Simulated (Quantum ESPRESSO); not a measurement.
# Grüneisen parameters and expansion of ZnSe (F-43m), part 5 of 8

Which modes of ZnSe drive its thermal expansion?

Quantum ESPRESSO 7.5; DFT LDA, scalar-relativistic, plane waves, GBRV ultrasoft pseudopotentials.

So far. Step 4 (Self-consistent run): On a basis chosen for the relaxed cell the pressure is 0.051 GPa, small enough for phonons. Step 5 (Born charges and dielectric tensor): The Born charges sum to zero within 0.055 e; the rest is removed before use. Acoustic frequencies in this log differ from zero by the error of the sum rule, which ph.x does not impose.

### Step 6. A displaced supercell

System of this step: ZnSe. It takes space group Cm (No. 8, monoclinic). Conventional cell: a = 13.627 Å, b = 7.868 Å, c = 7.868 Å, α = 90.00°, β = 125.26°, γ = 90.00°. Zn has 4 Se at 2.41 to 2.43 Å nearest. Nearest to Zn lie 4 Se at 2.39 to 2.41 Å. Zn has 4 Se at 2.41 Å nearest. Nearest to Zn lie 4 Se at 2.41 Å. Nearest to Zn lie 4 Se at 2.41 Å. Farther neighbours and most contacts between anions are not listed.

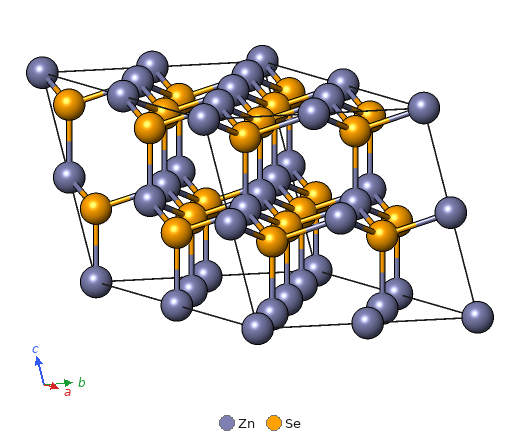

The cell of this step (zinc blue, selenium orange). Bonds to atoms that aren't drawn are left out. Some periodic images of atoms are drawn too.

Contents of disp-00002.in:

```
&CONTROL
  calculation = 'scf'
  prefix      = 'x'
  outdir      = './tmp'
  pseudo_dir  = './pseudo'
  tprnfor     = .true.
  disk_io     = 'none'
/
&SYSTEM
  ibrav       = 0
  nat         = 16
  ntyp        = 2
  ecutwfc     = 45.0
  ecutrho     = 270.0
  occupations = 'fixed'
  nbnd        = 106
/
&ELECTRONS
  conv_thr         = 1.0d-11
  mixing_beta      = 0.7
  electron_maxstep = 100
/
ATOMIC_SPECIES
 Zn     65.3800  Zn.upf
 Se     78.9710  Se.upf
CELL_PARAMETERS angstrom
     0.000000000    5.563165224    5.563165224
     5.563165224    0.000000000    5.563165224
     5.563165224    5.563165224    0.000000000
ATOMIC_POSITIONS crystal
 Zn     0.000000000   0.000000000   0.000000000
 Zn     0.500000000   0.000000000   0.000000000
 Zn     0.000000000   0.500000000   0.000000000
 Zn     0.500000000   0.500000000   0.000000000
 Zn     0.000000000   0.000000000   0.500000000
 Zn     0.500000000   0.000000000   0.500000000
 Zn     0.000000000   0.500000000   0.500000000
 Zn     0.500000000   0.500000000   0.500000000
 Se     0.127542102   0.125000000   0.125000000
 Se     0.625000000   0.125000000   0.125000000
 Se     0.125000000   0.625000000   0.125000000
 Se     0.625000000   0.625000000   0.125000000
 Se     0.125000000   0.125000000   0.625000000
 Se     0.625000000   0.125000000   0.625000000
 Se     0.125000000   0.625000000   0.625000000
 Se     0.625000000   0.625000000   0.625000000
K_POINTS automatic
 3 3 3 0 0 0
```

Launch:

```console
$ OMP_NUM_THREADS=1 mpirun -n 4 pw.x -nk 4 -in disp-00002.in > disp-00002.out
```

What it wrote:

```text
[banner, memory and clock lines left out]
Program PWSCF v.7.5

     Message from routine setup:
     using ibrav=0 with symmetry is DISCOURAGED, use correct ibrav instead

     G-vector sticks info

     bravais-lattice index     =            0
     lattice parameter (alat)  =      14.8674  a.u.
     unit-cell volume          =    2323.7664 (a.u.)^3
     number of atoms/cell      =           16
     number of atomic types    =            2
     number of electrons       =       208.00
     number of Kohn-Sham states=          106
     kinetic-energy cutoff     =      45.0000  Ry
     charge density cutoff     =     270.0000  Ry
     scf convergence threshold =      1.0E-11
     mixing beta               =       0.7000
     number of iterations used =            8  plain     mixing
     Exchange-correlation= SLA  PZ   NOGX NOGC
                           (   1   1   0   0   0   0   0)

     celldm(1)=  14.867427  celldm(2)=   0.000000  celldm(3)=   0.000000
     celldm(4)=   0.000000  celldm(5)=   0.000000  celldm(6)=   0.000000

     crystal axes: (cart. coord. in units of alat)
               a(1) = (   0.000000   0.707107   0.707107 )
               a(2) = (   0.707107   0.000000   0.707107 )
               a(3) = (   0.707107   0.707107   0.000000 )

     reciprocal axes: (cart. coord. in units 2 pi/alat)
               b(1) = ( -0.707107  0.707107  0.707107 )
               b(2) = (  0.707107 -0.707107  0.707107 )
               b(3) = (  0.707107  0.707107 -0.707107 )

     PseudoPot. # 1 for Zn read from file:
     ./pseudo/Zn.upf
     Pseudo is Ultrasoft, Zval = 20.0
     Using radial grid of  943 points,  6 beta functions with:
                l(1) =   0
                l(2) =   0
                l(3) =   1
                l(4) =   1
                l(5) =   2
                l(6) =   2
     Q(r) pseudized with  8 coefficients,  rinner =    1.100   1.100   1.100
                                                       1.100   1.100

     PseudoPot. # 2 for Se read from file:
     ./pseudo/Se.upf
     Pseudo is Ultrasoft + core correction, Zval =  6.0
     Using radial grid of  877 points,  6 beta functions with:
                l(1) =   0
                l(2) =   0
                l(3) =   1
                l(4) =   1
                l(5) =   2
                l(6) =   2
     Q(r) pseudized with  8 coefficients,  rinner =    1.300   1.300   1.300
                                                       1.300   1.300

     atomic species   valence    mass     pseudopotential
     Zn               20.00    65.38000     Zn( 1.00)
     Se                6.00    78.97100     Se( 1.00)

      2 Sym. Ops. (no inversion) found

   Cartesian axes

     site n.     atom                  positions (alat units)
         1        Zn     tau(   1) = (   0.0000000   0.0000000   0.0000000  )
         2        Zn     tau(   2) = (   0.0000000   0.3535534   0.3535534  )
         3        Zn     tau(   3) = (   0.3535534   0.0000000   0.3535534  )
         4        Zn     tau(   4) = (   0.3535534   0.3535534   0.7071068  )
         5        Zn     tau(   5) = (   0.3535534   0.3535534   0.0000000  )
         6        Zn     tau(   6) = (   0.3535534   0.7071068   0.3535534  )
         7        Zn     tau(   7) = (   0.7071068   0.3535534   0.3535534  )
         8        Zn     tau(   8) = (   0.7071068   0.7071068   0.7071068  )
         9        Se     tau(   9) = (   0.1767767   0.1785742   0.1785742  )
        10        Se     tau(  10) = (   0.1767767   0.5303301   0.5303301  )
        11        Se     tau(  11) = (   0.5303301   0.1767767   0.5303301  )
        12        Se     tau(  12) = (   0.5303301   0.5303301   0.8838835  )
        13        Se     tau(  13) = (   0.5303301   0.5303301   0.1767767  )
        14        Se     tau(  14) = (   0.5303301   0.8838835   0.5303301  )
        15        Se     tau(  15) = (   0.8838835   0.5303301   0.5303301  )
        16        Se     tau(  16) = (   0.8838835   0.8838835   0.8838835  )

     number of k points=    10
                       cart. coord. in units 2pi/alat
        k(    1) = (   0.0000000   0.0000000   0.0000000), wk =   0.0740741
        k(    2) = (   0.2357023   0.2357023  -0.2357023), wk =   0.2962963
        k(    3) = (   0.4714045   0.0000000  -0.0000000), wk =   0.1481481
        k(    4) = (  -0.0000000  -0.4714045   0.4714045), wk =   0.1481481
        k(    5) = (  -0.2357023   0.2357023   0.2357023), wk =   0.1481481
        k(    6) = (   0.2357023   0.2357023   0.2357023), wk =   0.1481481
        k(    7) = (   0.0000000   0.4714045  -0.0000000), wk =   0.2962963
        k(    8) = (   0.0000000  -0.4714045  -0.4714045), wk =   0.1481481
        k(    9) = (  -0.4714045   0.0000000  -0.4714045), wk =   0.2962963
        k(   10) = (   0.4714045   0.0000000  -0.4714045), wk =   0.2962963

     Dense  grid:   173919 G-vectors     FFT dimensions: (  80,  80,  80)

     Smooth grid:    94473 G-vectors     FFT dimensions: (  64,  64,  64)

     Initial potential from superposition of free atoms

     starting charge     207.9987, renormalised to     208.0000
     Starting wfcs are  136 randomized atomic wfcs

     per-process dynamical memory:   218.9 Mb

     Self-consistent Calculation

     iteration #  1     ecut=    45.00 Ry     beta= 0.70
     Davidson diagonalization with overlap
     ethr =  1.00E-02,  avg # of iterations =  2.0

     Threshold (ethr) on eigenvalues was too large:
     Diagonalizing with lowered threshold

     Davidson diagonalization with overlap
     ethr =  2.80E-04,  avg # of iterations =  2.0

     total energy              =   -4035.95443134 Ry
     estimated scf accuracy    <       0.57788517 Ry

     iteration #  2     ecut=    45.00 Ry     beta= 0.70
     Davidson diagonalization with overlap
     ethr =  2.78E-04,  avg # of iterations =  3.0

     total energy              =   -4036.07438155 Ry
     estimated scf accuracy    <       0.58353187 Ry

     iteration #  3     ecut=    45.00 Ry     beta= 0.70
     Davidson diagonalization with overlap
     ethr =  2.78E-04,  avg # of iterations =  2.0

     total energy              =   -4036.20344207 Ry
     estimated scf accuracy    <       0.01182514 Ry

     iteration #  4     ecut=    45.00 Ry     beta= 0.70
     Davidson diagonalization with overlap
     ethr =  5.69E-06,  avg # of iterations =  5.5

     total energy              =   -4036.20553892 Ry
     estimated scf accuracy    <       0.00092604 Ry

     iteration #  5     ecut=    45.00 Ry     beta= 0.70
     Davidson diagonalization with overlap
     ethr =  4.45E-07,  avg # of iterations =  4.9

     total energy              =   -4036.20573802 Ry
     estimated scf accuracy    <       0.00004875 Ry

     iteration #  6     ecut=    45.00 Ry     beta= 0.70
     Davidson diagonalization with overlap
     ethr =  2.34E-08,  avg # of iterations =  6.6

     total energy              =   -4036.20577147 Ry
     estimated scf accuracy    <       0.00000562 Ry

     iteration #  7     ecut=    45.00 Ry     beta= 0.70
     Davidson diagonalization with overlap
     ethr =  2.70E-09,  avg # of iterations =  2.9

     total energy              =   -4036.20577288 Ry
     estimated scf accuracy    <       0.00000106 Ry

     iteration #  8     ecut=    45.00 Ry     beta= 0.70
     Davidson diagonalization with overlap
     ethr =  5.12E-10,  avg # of iterations =  3.7

     total energy              =   -4036.20577329 Ry
     estimated scf accuracy    <       0.00000017 Ry

     iteration #  9     ecut=    45.00 Ry     beta= 0.70
     Davidson diagonalization with overlap
     ethr =  8.00E-11,  avg # of iterations =  4.7

     total energy              =   -4036.20577330 Ry
     estimated scf accuracy    <       0.00000007 Ry

     iteration # 10     ecut=    45.00 Ry     beta= 0.70
     Davidson diagonalization with overlap
     ethr =  3.37E-11,  avg # of iterations =  2.9

     total energy              =   -4036.20577331 Ry
     estimated scf accuracy    <          8.7E-09 Ry

     iteration # 11     ecut=    45.00 Ry     beta= 0.70
     Davidson diagonalization with overlap
     ethr =  4.16E-12,  avg # of iterations =  5.3

     total energy              =   -4036.20577332 Ry
     estimated scf accuracy    <          1.1E-09 Ry

     iteration # 12     ecut=    45.00 Ry     beta= 0.70
     Davidson diagonalization with overlap
     ethr =  5.09E-13,  avg # of iterations =  5.5

     total energy              =   -4036.20577332 Ry
     estimated scf accuracy    <          4.5E-11 Ry

     iteration # 13     ecut=    45.00 Ry     beta= 0.70
     Davidson diagonalization with overlap
     ethr =  1.00E-13,  avg # of iterations =  3.9

     End of self-consistent calculation

          k = 0.0000 0.0000 0.0000 ( 11791 PWs)   bands (ev):

  -117.8213-117.8148-117.8140-117.8140-117.8140-117.8140-117.8133-117.8072
   -72.4532 -72.4522 -72.4521 -72.4460 -72.4460 -72.4460 -72.4455 -72.4455
   -72.4453 -72.4453 -72.4452 -72.4452 -72.4452 -72.4452 -72.4452 -72.4451
   -72.4449 -72.4449 -72.4445 -72.4445 -72.4444 -72.4388 -72.4386 -72.4378
    -6.9000  -6.0075  -6.0062  -6.0062  -6.0051  -5.7014  -5.7013  -5.7013
    -0.0791  -0.0785  -0.0773  -0.0766  -0.0753  -0.0750   0.0155   0.0179
     0.0194   0.0198   0.0214   0.0216   0.0233   0.0253   0.2029   0.2062
     0.2078   0.2079   0.2094   0.2128   0.3374   0.3375   0.3554   0.3559
     0.3580   0.3584   0.3587   0.3592   0.3611   0.3616   0.3922   0.3937
     0.3947   0.5130   0.5142   0.5146   0.5158   0.5351   0.5353   0.5354
     1.1239   1.1298   1.1299   1.1359   1.7095   1.7168   1.7242   4.3816
     4.3838   4.3841   4.3841   4.3844   4.3868   5.8288   5.8327   5.8377
     5.8378   5.8384   5.8385   5.8436   5.8476   6.7981   6.8010   6.8040
     8.0495   9.2357

          k = 0.2357 0.2357-0.2357 ( 11783 PWs)   bands (ev):

  -117.8213-117.8148-117.8140-117.8140-117.8140-117.8140-117.8133-117.8072
   -72.4532 -72.4522 -72.4521 -72.4460 -72.4460 -72.4460 -72.4455 -72.4455
   -72.4453 -72.4453 -72.4452 -72.4452 -72.4452 -72.4452 -72.4452 -72.4452
   -72.4449 -72.4449 -72.4445 -72.4445 -72.4444 -72.4388 -72.4386 -72.4378
    -6.7050  -6.2625  -5.9400  -5.9382  -5.9364  -5.7882  -5.7864  -5.7847
[...]
9.3390   9.3919

          k = 0.4714 0.0000-0.0000 ( 11866 PWs)   bands (ev):

  -117.8213-117.8148-117.8140-117.8140-117.8140-117.8140-117.8133-117.8072
[...]
9.9496  10.1454

          k =-0.0000-0.4714 0.4714 ( 11890 PWs)   bands (ev):

  -117.8213-117.8148-117.8140-117.8140-117.8140-117.8140-117.8133-117.8072
[...]
10.4216  10.5207

          k =-0.2357 0.2357 0.2357 ( 11783 PWs)   bands (ev):

  -117.8213-117.8148-117.8140-117.8140-117.8140-117.8140-117.8133-117.8072
[...]
9.3401   9.3953

          k = 0.2357 0.2357 0.2357 ( 11783 PWs)   bands (ev):

  -117.8213-117.8148-117.8140-117.8140-117.8140-117.8140-117.8133-117.8072
[...]
9.3376   9.3892

          k = 0.0000 0.4714-0.0000 ( 11866 PWs)   bands (ev):

  -117.8213-117.8148-117.8140-117.8140-117.8140-117.8140-117.8133-117.8072
[...]
9.9496  10.1454

          k = 0.0000-0.4714-0.4714 ( 11890 PWs)   bands (ev):

  -117.8213-117.8148-117.8140-117.8140-117.8140-117.8140-117.8133-117.8072
[...]
10.4215  10.5214

          k =-0.4714 0.0000-0.4714 ( 11890 PWs)   bands (ev):

  -117.8213-117.8148-117.8140-117.8140-117.8140-117.8140-117.8133-117.8072
[...]
10.4210  10.5186

          k = 0.4714 0.0000-0.4714 ( 11890 PWs)   bands (ev):

  -117.8213-117.8148-117.8140-117.8140-117.8140-117.8140-117.8133-117.8072
[...]
-0.0568  -0.0542  -0.0293  -0.0094   0.0062   0.0108   0.0127   0.0226
     0.0388   0.0398   0.0405   0.0441   0.0537   0.0583   0.0721   0.0756
     0.1074   0.1093   0.1270   0.1792   0.1806   0.2852   0.2926   0.2927
     0.3193   0.3207   0.3229   0.3273   0.3297   0.3454   0.3535   0.3549
     0.3562   0.3620   0.3654   0.4059   0.4092   0.5929   0.6131   0.6138
     1.6857   1.6945   1.7744   2.3262   2.3347   3.1054   3.1113   3.3231
     3.5995   3.6684   3.6716   4.0788   4.0886   4.7089   4.7126   5.0938
     5.1008   5.1142   5.1756   5.3733   5.3785   5.5044   5.5139   6.3778
    10.4222  10.5229

     highest occupied, lowest unoccupied level (ev):     6.8040    8.0495

!    total energy              =   -4036.20577332 Ry
     estimated scf accuracy    <          9.8E-12 Ry

     The total energy is the sum of the following terms:
     one-electron contribution =   -3706.91002986 Ry
     hartree contribution      =    1905.57790360 Ry
     xc contribution           =    -567.23178711 Ry
     ewald contribution        =   -1667.64185995 Ry

     convergence has been achieved in  13 iterations

     Forces acting on atoms (cartesian axes, Ry/au):

     atom    1 type  1   force =     0.00152960    0.00162977    0.00162977
     atom    2 type  1   force =    -0.00169334    0.00175702    0.00175702
     atom    3 type  1   force =    -0.00001134    0.00009022    0.00007585
     atom    4 type  1   force =    -0.00000041   -0.00003010   -0.00003210
     atom    5 type  1   force =    -0.00001134    0.00007585    0.00009022
     atom    6 type  1   force =    -0.00000041   -0.00003210   -0.00003010
     atom    7 type  1   force =    -0.00003408    0.00000283    0.00000283
     atom    8 type  1   force =     0.00003323    0.00000253    0.00000253
     atom    9 type  2   force =     0.00018856   -0.00504590   -0.00504590
     atom   10 type  2   force =     0.00000035    0.00078474    0.00078474
     atom   11 type  2   force =     0.00041569    0.00003438    0.00036847
     atom   12 type  2   force =    -0.00041560    0.00036933    0.00003482
     atom   13 type  2   force =     0.00041569    0.00036847    0.00003438
     atom   14 type  2   force =    -0.00041560    0.00003482    0.00036933
     atom   15 type  2   force =    -0.00000101   -0.00004673   -0.00004673
     atom   16 type  2   force =     0.00000001    0.00000488    0.00000488

     Total force =     0.008376     Total SCF correction =     0.000006
     Message from routine punch:
     Nothing written, as per user request (disk_io='none')
```

Elapsed: 3.3 min, on 4 MPI ranks of Arm Neoverse V1, shared host; 13 min of CPU time.

Numbers from this step:

* gap on the k-mesh: 1.245 eV

Force by atom:

```tsv
atom	x (eV/Å)	y (eV/Å)	z (eV/Å)	size
Zn1	0.039	0.042	0.042	0.071
Zn2	-0.044	0.045	0.045	0.077
Zn3	0.000	0.002	0.002	0.003
Zn4	0.000	-0.001	-0.001	0.001
Zn5	0.000	0.002	0.002	0.003
Zn6	0.000	-0.001	-0.001	0.001
Zn7	-0.001	0.000	0.000	0.001
Zn8	0.001	0.000	0.000	0.001
Se9	0.005	-0.130	-0.130	0.184
Se10	0.000	0.020	0.020	0.029
Se11	0.011	0.001	0.009	0.014
Se12	-0.011	0.009	0.001	0.014
Se13	0.011	0.009	0.001	0.014
Se14	-0.011	0.001	0.009	0.014
Se15	0.000	-0.001	-0.001	0.002
Se16	0.000	0.000	0.000	0.000
```

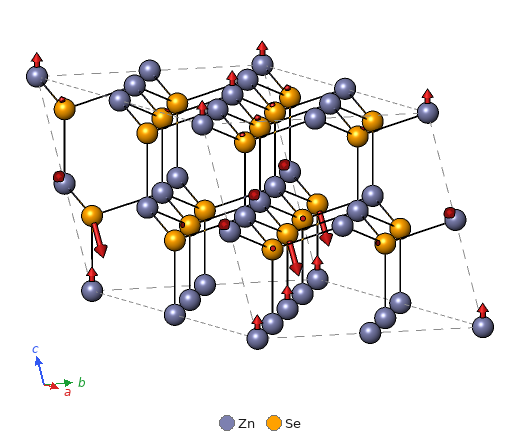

Force as arrows, the longest 0.184 eV/Å. Bonds to atoms that aren't drawn are left out. Some periodic images of atoms are drawn too.

### Step 7. Forces on a displaced cell

One atom (for the harmonic constants) or a pair of atoms (for the cubic ones) is moved by a few hundredths of an ångström; the forces on all atoms give a column of force constants. The threshold is tight because the forces are small.

disp-00001.in, as its differences from disp-00002.in of step 6:

```diff
@@ -30,3 +30,3 @@
 ATOMIC_POSITIONS crystal
- Zn     0.000000000   0.000000000   0.000000000
+ Zn     0.002542102   0.000000000   0.000000000
  Zn     0.500000000   0.000000000   0.000000000
@@ -38,3 +38,3 @@
  Zn     0.500000000   0.500000000   0.500000000
- Se     0.127542102   0.125000000   0.125000000
+ Se     0.125000000   0.125000000   0.125000000
  Se     0.625000000   0.125000000   0.125000000
```

Launch:

```console
$ OMP_NUM_THREADS=1 mpirun -n 4 pw.x -nk 4 -in disp-00001.in > disp-00001.out
```

What it wrote:

```text
[banner, memory and clock lines left out]
Program PWSCF v.7.5

     Message from routine setup:
     using ibrav=0 with symmetry is DISCOURAGED, use correct ibrav instead

     G-vector sticks info

     bravais-lattice index     =            0
     lattice parameter (alat)  =      14.8674  a.u.
     unit-cell volume          =    2323.7664 (a.u.)^3
     number of atoms/cell      =           16
     number of atomic types    =            2
     number of electrons       =       208.00
[...]
atom    1 type  1   force =    -0.00018322   -0.00389344   -0.00389344
     atom    2 type  1   force =     0.00000352    0.00054586    0.00054586
     atom    3 type  1   force =     0.00027666   -0.00036635    0.00026896
[...]
atom   15 type  2   force =    -0.00003418    0.00000245    0.00000245
     atom   16 type  2   force =     0.00003350    0.00000271    0.00000271

     Total force =     0.006987     Total SCF correction =     0.000006
     Message from routine punch:
     Nothing written, as per user request (disk_io='none')
[key lines of the parts left out:]
!    total energy              =   -4036.20580494 Ry
convergence has been achieved in  13 iterations
```

Run time: 3.3 min. Hardware: 4 MPI ranks.

At this level the gap is 1.25 eV on the k-mesh of the self-consistent run, which can miss the band edges.

(Continued in part 6 of 8.)

[Logs are printed without paths, hosts, clocks, repeated set-up lines and the standing remarks that a program may print on its own settings, such as how far it seeks lower states.]

[Hosts, paths, dates, database ids (printed as entryN), source tags and the programs' standing remarks are cut or masked in the printed files.]

[A step with changed settings may run another functional than the one named; its input shows which.]

[Pressures of single members of a volume series are the stress at the run's cutoff; with an incomplete basis they can lie off −dE/dV of the same runs, and they are not shown converged.]
